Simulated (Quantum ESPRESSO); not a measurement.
# Angle-resolved view of monolayer BaBiClO2, part 6 of 11

How far below the vacuum do the levels of monolayer BaBiClO2 lie, and where along the normal do they sit?

Quantum ESPRESSO 7.5; DFT, PBEsol, plane waves, norm-conserving PseudoDojo pseudopotentials, scalar-relativistic (the session's first sound run).

So far. Step 2 (The crystal that the slab is cut from): The run ends at a pressure of -3.40 GPa, with forces up to 0.38 eV/Å.

## Step 7: Bands by layer (continued)

Peaks of A(k,E) at the labelled points: for each region the eleven nearest the zero at most, each over 6 % of that point's highest, and the highest may be left out; weight and spread sum the levels within three half widths or 0.3 eV, so near peaks share levels. Peaks of the spectral function, the first 40 of 86 rows:

```csv
point,weight on,E (eV),A (1/eV),weight near the peak,rms spread of levels (eV)
M,total,-2.31,8.499,4,0.101
M,total,-2.21,14.34,4,0.101
M,total,-2.05,7.794,4,0.101
M,total,-1.61,13.02,2,0
M,total,-1.17,6.851,2,0.125
M,total,-0.93,6.537,2,0.125
M,total,0.01,6.206,1,0
M,total,4.03,12.69,2,0
M,top,-2.31,1.903,0.752,0.069
M,top,-2.21,3.458,0.752,0.069
M,top,-1.61,7.596,1.186,0
M,top,-1.17,2.768,0.418,0.002
M,middle,-2.33,0.645,0.255,0.097
M,middle,-2.21,0.924,0.255,0.097
M,middle,-2.05,0.385,0.255,0.097
M,middle,-1.61,0.679,0.105,0
M,middle,-1.17,0.086,0.027,0.123
M,middle,-0.93,0.106,0.027,0.123
M,middle,0.01,0.189,0.03,0
M,middle,4.03,0.46,0.073,0
M,bottom,-2.31,3.271,1.555,0.103
M,bottom,-2.21,5.371,1.555,0.103
M,bottom,-2.05,3.147,1.555,0.103
M,bottom,-1.61,1.729,0.254,0
M,bottom,-1.17,1.789,0.65,0.122
M,bottom,-0.93,2.512,0.65,0.122
M,bottom,0.01,2.251,0.363,0
M,bottom,4.03,10.59,1.669,0
Γ,total,-4.07,12.35,2,0
Γ,total,-2.29,6.452,1,0
Γ,total,-1.43,17.01,3,0.019
Γ,total,-0.57,17.64,3,0.013
Γ,total,1.21,6.263,1,0
Γ,total,4.15,6.266,1,0
Γ,total,4.83,6.492,1,0
Γ,top,-2.29,2.515,0.39,0
Γ,top,-1.45,8.644,1.397,0.003
Γ,top,-0.59,3.201,0.541,0.013
Γ,top,4.83,2.22,0.343,0
Γ,middle,-4.07,0.162,0.026,0
```

States with weight above 0.08 nearest the zero at M of the zone, within the window kept, -4.1 to 5.1 eV (levels that the program groups as degenerate share a row):

```csv
E (eV),"weight, total","weight, top","weight, middle","weight, bottom"
-2.33,1.00,0.22,0.08,0.39
-2.21,2.00,0.50,0.13,0.75
-2.04,1.00,0.04,0.05,0.42
-1.61,2.00,1.19,0.10,0.25
-1.17,1.00,0.42,0.01,0.26
-0.92,1.00,0.00,0.02,0.39
0.00,1.00,0.00,0.03,0.36
4.03,2.00,0.03,0.07,1.67
```

States with weight above 0.08 nearest the zero at Γ of the zone, within the window kept, -4.1 to 5.1 eV (levels that the program groups as degenerate share a row):

```csv
E (eV),"weight, total","weight, top","weight, middle","weight, bottom"
-4.08,2.00,0.01,0.03,0.94
-2.29,1.00,0.39,0.10,0.14
-1.44,2.00,1.39,0.05,0.10
-1.40,1.00,0.01,0.10,0.46
-0.60,1.00,0.24,0.04,0.36
-0.57,2.00,0.30,0.02,0.56
1.20,1.00,0.01,0.02,0.70
4.16,1.00,0.00,0.01,0.41
4.83,1.00,0.34,0.08,0.04
```

States with weight above 0.08 nearest the zero at X of the zone, within the window kept, -4.1 to 5.1 eV (levels that the program groups as degenerate share a row):

```csv
E (eV),"weight, total","weight, top","weight, middle","weight, bottom"
-2.85,1.00,0.16,0.07,0.38
-2.52,1.00,0.06,0.05,0.45
-2.14,1.00,0.55,0.01,0.16
-1.68,1.00,0.81,0.01,0.01
-1.26,1.00,0.57,0.02,0.06
-1.22,1.00,0.02,0.01,0.33
-0.85,1.00,0.12,0.04,0.34
-0.23,1.00,0.01,0.05,0.54
3.48,1.00,0.02,0.04,0.80
3.65,1.00,0.01,0.02,0.55
```

## Step 8: With spin–orbit coupling: self-consistent run

This step: DFT, PBEsol, plane waves, norm-conserving PseudoDojo pseudopotentials, with spin-orbit coupling (Quantum ESPRESSO 7.5).

Spin–orbit coupling splits and shifts levels of heavy atoms, so the bands are solved again with spinors.

Input file scf.in:

```
&control
  calculation = 'scf'
  prefix = 'pes'
  outdir = './tmp'
  pseudo_dir = './pp'
  tprnfor = .true.
  tefield = .true.
  dipfield = .true.
/
&system
  ibrav = 0
  nat = 5
  ntyp = 4
  ecutwfc = 84.0
  ecutrho = 336.0
  occupations = 'smearing'
  nbnd = 60
  smearing = 'fd'
  degauss = 0.00147
  noncolin = .true.
  lspinorb = .true.
  edir = 3
  emaxpos = 0.98
  eopreg = 0.04
  eamp = 0.0
/
&electrons
  conv_thr = 5e-09
  mixing_beta = 0.3
  electron_maxstep = 120
  mixing_mode = 'local-TF'
/
ATOMIC_SPECIES
Cl 35.4500 Cl.upf
Ba 137.3270 Ba.upf
O 15.9990 O.upf
Bi 208.9804 Bi.upf
CELL_PARAMETERS angstrom
 4.096523760 0.000000000 0.000000000
 0.000000000 4.096523760 0.000000000
 0.000000000 0.000000000 19.255402680
ATOMIC_POSITIONS crystal
Cl -0.000000010 -0.000000020 0.591042410
Ba 0.500000000 0.500000000 0.530421640
O 0.500000000 0.000000010 0.441551590
O 0.000000010 0.500000010 0.441551600
Bi 0.000000000 0.000000000 0.398331830
K_POINTS automatic
6 6 1 0 0 0
```

Launch:

```sh
$ OMP_NUM_THREADS=1 mpirun -n 8 pw.x -nk 4 -in scf.in > scf.out
```

Log:

```text
[banner, memory and clock lines left out]
Program PWSCF v.7.5 starts

          URL

     Presently no symmetry can be used with electric field

     bravais-lattice index     =            0
     lattice parameter (alat)  =       7.7413  a.u.
     unit-cell volume          =    2180.6209 (a.u.)^3
     number of atoms/cell      =            5
     number of atomic types    =            4
     number of electrons       =        44.00
     number of Kohn-Sham states=           60
     kinetic-energy cutoff     =      84.0000  Ry
     charge density cutoff     =     336.0000  Ry
     scf convergence threshold =      5.0E-09
     mixing beta               =       0.3000
     number of iterations used =            8  local-TF  mixing
     Exchange-correlation= PBESOL
                           (   1   4  10   8   0   0   0)
     Non magnetic calculation with spin-orbit

     celldm(1)=   7.741308  celldm(2)=   0.000000  celldm(3)=   0.000000
     celldm(4)=   0.000000  celldm(5)=   0.000000  celldm(6)=   0.000000

     crystal axes: (cart. coord. in units of alat)
               a(1) = (   1.000000   0.000000   0.000000 )
               a(2) = (   0.000000   1.000000   0.000000 )
               a(3) = (   0.000000   0.000000   4.700425 )

     reciprocal axes: (cart. coord. in units 2 pi/alat)
               b(1) = (  1.000000  0.000000  0.000000 )
               b(2) = (  0.000000  1.000000  0.000000 )
               b(3) = (  0.000000  0.000000  0.212747 )

     PseudoPot. # 1 for Cl read from file:
     ./pp/Cl.upf
     Pseudo is Norm-conserving + core correction, Zval =  7.0
     Generated using ONCVPSP code by D. R. Hamann
     Using radial grid of 1028 points, 10 beta functions with:
                l(1) =   0
                l(2) =   0
                l(3) =   1
                l(4) =   1
                l(5) =   1
                l(6) =   1
                l(7) =   2
                l(8) =   2
                l(9) =   2
               l(10) =   2

     PseudoPot. # 2 for Ba read from file:
     ./pp/Ba.upf
     Pseudo is Norm-conserving + core correction, Zval = 10.0
     Generated using ONCVPSP code by D. R. Hamann
     Using radial grid of 1936 points, 10 beta functions with:
                l(1) =   0
                l(2) =   0
                l(3) =   1
                l(4) =   1
                l(5) =   1
                l(6) =   1
[...]
PseudoPot. # 3 for O  read from file:
     ./pp/O.upf
     Pseudo is Norm-conserving + core correction, Zval =  6.0
     Generated using ONCVPSP code by D. R. Hamann
     Using radial grid of  936 points,  8 beta functions with:
[...]
PseudoPot. # 4 for Bi read from file:
     ./pp/Bi.upf
     Pseudo is Norm-conserving + core correction, Zval = 15.0
     Generated using ONCVPSP code by D. R. Hamann
     Using radial grid of 1562 points, 10 beta functions with:
[...]
l(3) =   1
                l(4) =   1
                l(5) =   1
                l(6) =   1
                l(7) =   2
                l(8) =   2
                l(9) =   2
               l(10) =   2

     atomic species   valence    mass     pseudopotential
     Cl                7.00    35.45000     Cl( 1.00)
     Ba               10.00   137.32700     Ba( 1.00)
     O                 6.00    15.99900     O ( 1.00)
     Bi               15.00   208.98040     Bi( 1.00)

     No symmetry found

   Cartesian axes

     site n.     atom                  positions (alat units)
         1        Cl     tau(   1) = (  -0.0000000  -0.0000000   2.7781505  )
         2        Ba     tau(   2) = (   0.5000000   0.5000000   2.4932071  )
         3        O      tau(   3) = (   0.5000000   0.0000000   2.0754801  )
         4        O      tau(   4) = (   0.0000000   0.5000000   2.0754802  )
         5        Bi     tau(   5) = (   0.0000000   0.0000000   1.8723289  )

     number of k points=    20  Fermi-Dirac smearing, width (Ry)=  0.0015
                       cart. coord. in units 2pi/alat
        k(    1) = (   0.0000000   0.0000000   0.0000000), wk =   0.0277778
        k(    2) = (   0.0000000   0.1666667   0.0000000), wk =   0.0555556
        k(    3) = (   0.0000000   0.3333333   0.0000000), wk =   0.0555556
        k(    4) = (   0.0000000  -0.5000000   0.0000000), wk =   0.0277778
        k(    5) = (   0.1666667   0.0000000   0.0000000), wk =   0.0555556
        k(    6) = (   0.1666667   0.1666667   0.0000000), wk =   0.0555556
        k(    7) = (   0.1666667   0.3333333   0.0000000), wk =   0.0555556
        k(    8) = (   0.1666667  -0.5000000   0.0000000), wk =   0.0555556
        k(    9) = (   0.1666667  -0.3333333   0.0000000), wk =   0.0555556
        k(   10) = (   0.1666667  -0.1666667   0.0000000), wk =   0.0555556
        k(   11) = (   0.3333333   0.0000000   0.0000000), wk =   0.0555556
        k(   12) = (   0.3333333   0.1666667   0.0000000), wk =   0.0555556
        k(   13) = (   0.3333333   0.3333333   0.0000000), wk =   0.0555556
        k(   14) = (   0.3333333  -0.5000000   0.0000000), wk =   0.0555556
        k(   15) = (   0.3333333  -0.3333333   0.0000000), wk =   0.0555556
        k(   16) = (   0.3333333  -0.1666667   0.0000000), wk =   0.0555556
        k(   17) = (  -0.5000000   0.0000000   0.0000000), wk =   0.0277778
        k(   18) = (  -0.5000000   0.1666667   0.0000000), wk =   0.0555556
        k(   19) = (  -0.5000000   0.3333333   0.0000000), wk =   0.0555556
        k(   20) = (  -0.5000000  -0.5000000   0.0000000), wk =   0.0277778

     Dense  grid:   226865 G-vectors     FFT dimensions: (  45,  45, 216)

     Initial potential from superposition of free atoms

     starting charge      43.9837, renormalised to      44.0000

     negative rho (up, down):  2.378E-05 0.000E+00

     Adding external electric field

     Computed dipole along edir(3) :
        Dipole                0.0306 Ry au,          0.0778 Debye
        Dipole field          0.0002 Ry au,

        Potential amp.       -0.0123 Ry
        Total length         34.9319 bohr

     Starting wfcs are   52 randomized atomic wfcs +    8 random wfcs

     per-process dynamical memory:   284.8 Mb

     Self-consistent Calculation

     iteration #  1     ecut=    84.00 Ry     beta= 0.30
     Davidson diagonalization with overlap
     ethr =  1.00E-02,  avg # of iterations =  5.8

     negative rho (up, down):  8.465E-08 0.000E+00

     Adding external electric field

     Computed dipole along edir(3) :
        Dipole                0.0086 Ry au,          0.0218 Debye
[...]
Dipole field         -0.0023 Ry au,

        Potential amp.        0.1631 Ry
        Total length         34.9319 bohr

     total energy              =    -318.76255168 Ry
     estimated scf accuracy    <       0.00000024 Ry

     iteration # 19     ecut=    84.00 Ry     beta= 0.30
     Davidson diagonalization with overlap
     ethr =  5.39E-10,  avg # of iterations =  7.9

     negative rho (up, down):  1.613E-05 0.000E+00

     Adding external electric field

     Computed dipole along edir(3) :
        Dipole               -0.4047 Ry au,         -1.0286 Debye
        Dipole field         -0.0023 Ry au,

        Potential amp.        0.1629 Ry
        Total length         34.9319 bohr

     total energy              =    -318.76255178 Ry
     estimated scf accuracy    <       0.00000011 Ry

     iteration # 20     ecut=    84.00 Ry     beta= 0.30
     Davidson diagonalization with overlap
     ethr =  2.57E-10,  avg # of iterations =  2.9

     negative rho (up, down):  3.469E-05 0.000E+00

     Adding external electric field

     Computed dipole along edir(3) :
        Dipole               -0.4053 Ry au,         -1.0301 Debye
        Dipole field         -0.0023 Ry au,

        Potential amp.        0.1632 Ry
        Total length         34.9319 bohr

     total energy              =    -318.76255180 Ry
     estimated scf accuracy    <       0.00000003 Ry

     iteration # 21     ecut=    84.00 Ry     beta= 0.30
     Davidson diagonalization with overlap
     ethr =  7.50E-11,  avg # of iterations =  2.0

     negative rho (up, down):  3.195E-05 0.000E+00

     Adding external electric field

     Computed dipole along edir(3) :
        Dipole               -0.4055 Ry au,         -1.0307 Debye
        Dipole field         -0.0023 Ry au,

        Potential amp.        0.1633 Ry
        Total length         34.9319 bohr

     total energy              =    -318.76255189 Ry
     estimated scf accuracy    <       0.00000002 Ry

     iteration # 22     ecut=    84.00 Ry     beta= 0.30
     Davidson diagonalization with overlap
     ethr =  4.02E-11,  avg # of iterations =  2.0

     Adding external electric field

     Computed dipole along edir(3) :
        Dipole               -0.4055 Ry au,         -1.0307 Debye
        Dipole field         -0.0023 Ry au,

        Potential amp.        0.1633 Ry
        Total length         34.9319 bohr

     End of self-consistent calculation

          k = 0.0000 0.0000 0.0000 ( 28331 PWs)   bands (ev):

   -26.1949 -26.1949 -24.7131 -24.7131 -24.6613 -24.6613 -21.8545 -21.8545
   -21.7696 -21.7696 -21.6430 -21.6430 -18.6188 -18.6188 -16.4718 -16.4718
   -14.7189 -14.7189 -12.6571 -12.6571 -10.7556 -10.7556 -10.6480 -10.6480
    -8.6621  -8.6621  -5.7303  -5.7303  -5.1027  -5.1027  -3.5594  -3.5594
    -2.7859  -2.7859  -2.6842  -2.6842  -2.6796  -2.6796  -1.9279  -1.9279
    -1.8527  -1.8527  -1.8121  -1.8121  -0.0998  -0.0998   2.9115   2.9115
     3.5415   3.5415   4.1153   4.1153   4.1969   4.1969   4.7773   4.7773
     5.2642   5.2642   5.5285   5.5286

          k = 0.0000 0.1667 0.0000 ( 28353 PWs)   bands (ev):

   -26.1781 -26.1781 -24.7213 -24.7096 -24.6627 -24.6425 -21.8773 -21.8221
   -21.7832 -21.7322 -21.6593 -21.6359 -18.5135 -18.4931 -16.6507 -16.6087
   -14.7913 -14.7354 -12.6871 -12.5837 -10.7671 -10.7374 -10.6834 -10.6328
    -9.0479  -9.0218  -5.7911  -5.4190  -5.0065  -4.9970  -3.3410  -3.3386
    -2.9107  -2.8926  -2.8064  -2.8025  -2.6671  -2.6447  -2.1597  -2.1154
    -1.9938  -1.9840  -1.5950  -1.5480   0.0012   0.5431   2.7617   3.1653
     3.6215   3.6741   4.0950   4.2597   4.4595   4.5182   4.5627   5.0552
     5.1841   5.1848   5.2731   5.2945

          k = 0.0000 0.3333 0.0000 ( 28366 PWs)   bands (ev):

   -26.1441 -26.1441 -24.7223 -24.7127 -24.6498 -24.6276 -21.8501 -21.8097
   -21.7875 -21.7256 -21.6544 -21.6344 -18.1777 -18.1706 -17.0761 -17.0234
[...]
5.4405   5.4822   5.6814   5.6924

          k = 0.0000-0.5000 0.0000 ( 28362 PWs)   bands (ev):

[...]
5.4626   5.4626   6.2953   6.2953

          k = 0.1667 0.0000 0.0000 ( 28353 PWs)   bands (ev):

[...]
5.1841   5.1848   5.2730   5.2945

          k = 0.1667 0.1667 0.0000 ( 28350 PWs)   bands (ev):

[...]
5.2318   5.2474   5.3792   5.4200

          k = 0.1667 0.3333 0.0000 ( 28327 PWs)   bands (ev):

[...]
5.6553   5.6814   5.7797   5.9670

          k = 0.1667-0.5000 0.0000 ( 28358 PWs)   bands (ev):

[...]
5.5185   5.6422   6.2844   6.3265

          k = 0.1667-0.3333 0.0000 ( 28327 PWs)   bands (ev):

[...]
5.6553   5.6814   5.7797   5.9670

          k = 0.1667-0.1667 0.0000 ( 28350 PWs)   bands (ev):

[...]
5.2318   5.2474   5.3792   5.4200

          k = 0.3333 0.0000 0.0000 ( 28366 PWs)   bands (ev):

[...]
5.4405   5.4822   5.6814   5.6924

          k = 0.3333 0.1667 0.0000 ( 28327 PWs)   bands (ev):

[...]
5.6553   5.6814   5.7797   5.9670

          k = 0.3333 0.3333 0.0000 ( 28324 PWs)   bands (ev):

[...]
6.3053   6.4300   6.4602   6.5442

          k = 0.3333-0.5000 0.0000 ( 28322 PWs)   bands (ev):

[...]
6.1759   6.3004   6.6483   6.6531

          k = 0.3333-0.3333 0.0000 ( 28324 PWs)   bands (ev):

[...]
6.3054   6.4306   6.4602   6.6062

          k = 0.3333-0.1667 0.0000 ( 28327 PWs)   bands (ev):

[...]
5.6553   5.6814   5.7797   5.9670

          k =-0.5000 0.0000 0.0000 ( 28362 PWs)   bands (ev):

[...]
5.4626   5.4626   6.2958   6.2959

          k =-0.5000 0.1667 0.0000 ( 28358 PWs)   bands (ev):

[...]
5.5185   5.6422   6.2844   6.3265

          k =-0.5000 0.3333 0.0000 ( 28322 PWs)   bands (ev):

[...]
3.7668   3.9657   5.3660   5.3763   5.4378   5.4758   5.7051   5.7468
     6.1759   6.3005   6.6481   6.6530

          k =-0.5000-0.5000 0.0000 ( 28280 PWs)   bands (ev):

   -26.0652 -26.0652 -24.7235 -24.7235 -24.6049 -24.6049 -21.7916 -21.7916
   -21.7617 -21.7617 -21.5956 -21.5956 -17.5559 -17.5559 -17.4750 -17.4750
   -14.5743 -14.5743 -12.9075 -12.9075 -11.7401 -11.7401 -11.1278 -11.1278
   -10.9773 -10.9773  -3.8598  -3.8598  -3.4335  -3.4335  -3.4056  -3.4056
    -3.3375  -3.3375  -2.9016  -2.9016  -2.8478  -2.8478  -2.4272  -2.4272
    -2.2036  -2.2036  -1.2974  -1.2974   2.1877   2.1877   3.2000   3.2000
     4.3488   4.3488   5.5570   5.5570   5.6363   5.6363   5.9826   5.9826
     6.5977   6.5977   6.7026   6.7026

     the Fermi energy is    -0.6413 ev

!    total energy              =    -318.76255190 Ry
     estimated scf accuracy    <          4.1E-09 Ry
     smearing contrib. (-TS)   =      -0.00000000 Ry
     internal energy E=F+TS    =    -318.76255190 Ry

     The total energy is F=E-TS. E is the sum of the following terms:
     one-electron contribution =   -1429.95318860 Ry
     hartree contribution      =     726.78607395 Ry
     xc contribution           =     -81.51123802 Ry
     ewald contribution        =     465.91485317 Ry
     electric field correction =       0.00094761 Ry

     convergence has been achieved in  22 iterations

     Forces acting on atoms (cartesian axes, Ry/au):

     atom    1 type  1   force =     0.00000004    0.00000007    0.00152597
     atom    2 type  2   force =    -0.00000002   -0.00000001    0.00156478
     atom    3 type  3   force =     0.00000001   -0.00000003    0.00285610
     atom    4 type  3   force =    -0.00000002   -0.00000004    0.00285519
     atom    5 type  4   force =    -0.00000001    0.00000002   -0.00880204

     Total force =     0.009928     Total SCF correction =     0.000075

     XML data file, charge density, pseudopotentials, collected wavefunctions

                                        0.00s GPU  (     723 calls)
```

It took 7.6 min on 8 MPI ranks of Arm Neoverse V1, shared host.

This step gave:

| Quantity | Value |
| --- | --- |
| free energy | -4336.9855 eV |
| Fermi energy | -0.6413 eV |
| gap on the k-mesh | 1.198 eV |

## Step 9: With spin–orbit coupling: planar potential

pp.x writes the bare plus Hartree potential and average.x takes its planar mean, whose flat part in the vacuum is the vacuum level.

Input file pp.in:

```
&inputpp
  prefix = 'pes'
  outdir = './tmp'
  filplot = 'v.dat'
  plot_num = 11
/
```

Input file average.in:

```
1
v.dat
1.0
400
3
3.779
```

Launch:

```sh
$ OMP_NUM_THREADS=1 pp.x -in pp.in > pp.out
$ OMP_NUM_THREADS=1 average.x < average.in > average.out
```

Log:

```text
[banner, memory and clock lines left out]
Program POST-PROC v.7.5 starts

          URL

     ./tmp/pes.save/

     IMPORTANT: XC functional enforced from input :
     Exchange-correlation= PBESOL
                           (   1   4  10   8   0   0   0)
     Any further DFT definition will be discarded
     Please, verify this is what you really want

     G-vector sticks info

     Adding external electric field

     Computed dipole along edir(3) :
        Dipole               -0.4055 Ry au,         -1.0307 Debye
        Dipole field         -0.0023 Ry au,

        Potential amp.        0.1633 Ry
        Total length         34.9319 bohr

     Calling punch_plot, plot_num =  11

     Adding external electric field

     Computed dipole along edir(3) :
        Dipole               -0.4055 Ry au,         -1.0307 Debye
        Dipole field         -0.0023 Ry au,

        Potential amp.        0.1633 Ry
        Total length         34.9319 bohr

     Writing data to file  v.dat
     Message from routine chdens:
     namelist plot not found or invalid, exiting
```

It took 2.3 s on 1 MPI rank.

Numbers from this step:

```yaml
ionisation_potential_upper_face: 6.502 eV
upper_vacuum_level_less_the_lowest_empty_level_kohn_sham_affinity: 5.368 eV
ionisation_potential_lower_face: 4.188 eV
```

From the valence-band maximum. Planar mean, electrostatic potential against z:

```csv
z (Å),"planar mean, electrostatic potential (eV)"
0,5.35
1,4.19
2,4.19
3,4.19
4,4.19
5,4.16
6,3.79
7,-1.38
8,-7.15
9,0.582
10,-9.65
11,-6.09
12,2.63
13,6.35
14,6.50
15,6.50
16,6.50
17,6.50
18,6.50
19,6.11
```

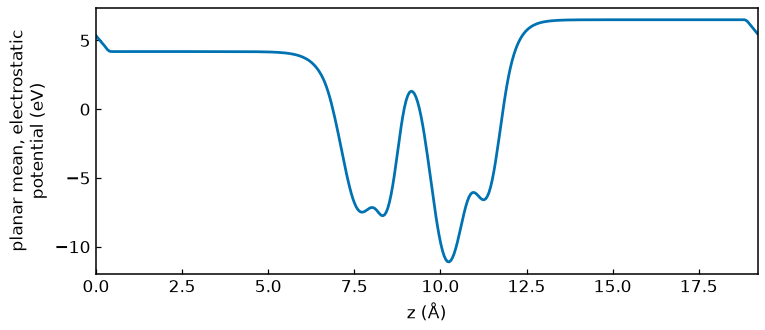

Planar mean, electrostatic potential against z.

[end of part 6 of 11]

[Logs are printed without paths, hosts, clocks, repeated set-up lines and the standing remarks that a program may print on its own settings, such as how far it seeks lower states.]

[Hosts, paths, dates, database ids (printed as entryN), source tags and the programs' standing remarks are cut or masked in the printed files.]

[Maps of the electrostatic potential energy from the unnamed code leave out the sawtooth potential of an applied field or a dipole correction, so their vacuum need not be flat; work functions include it.]
